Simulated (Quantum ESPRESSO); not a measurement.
# Infrared lines of SnS₂

Berndtite-2T (SnS₂), trigonal, space group P3̄m1 (No. 164), with a = 3.635 Å and c = 5.688 Å. Zone-centre modes computed with LDA in Quantum ESPRESSO (a plane-wave cutoff of 980 eV and 9 × 9 × 4 k-points), at the computed lattice constants. Each line is drawn with a width of 12 cm⁻¹, chosen for the plot; the lines are those of transverse modes, and the longitudinal ones of polar modes lie higher.

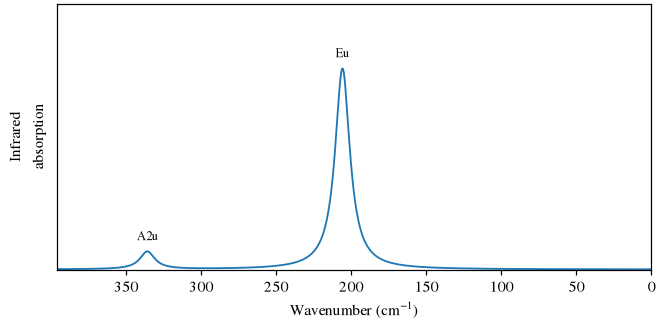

Of the 9 modes at the zone centre three are acoustic. The other 6 lie at four frequencies. In the infrared spectrum the Eu mode at 205.8 cm⁻¹ stands out.

| frequency (cm⁻¹) | modes | symmetry | infrared (strongest = 100) |
| --- | --- | --- | --- |
| 205.8 | 2 | Eu | 100 |
| 213.2 | 2 | Eg | 0 |
| 306.9 | 1 | A1g | 0 |
| 335.8 | 1 | A2u | 8.8 |

Wall times in the study that this comes from, which may hold more runs than are used here (LDA, SnS2, 3 atoms, k-mesh 9×9×4, cutoff 72 Ry), on shared hosts:

| program | run | hardware | wall time |
| --- | --- | --- | --- |
| Quantum ESPRESSO's pw.x | SCF | 4 MPI ranks of Arm Neoverse V2 | 15 s |
| Quantum ESPRESSO's ph.x | phonons by linear response | 4 MPI ranks of Arm Neoverse V2 | 6.9 min |
| Quantum ESPRESSO's dynmat.x | zone-centre modes, IR and Raman | 1 thread of Arm Neoverse V2 | 0.47 s |

Each time is that of one step. Some steps read the files of earlier runs, which need not all be listed here.

[This study's Quantum ESPRESSO runs used version 7.5.]
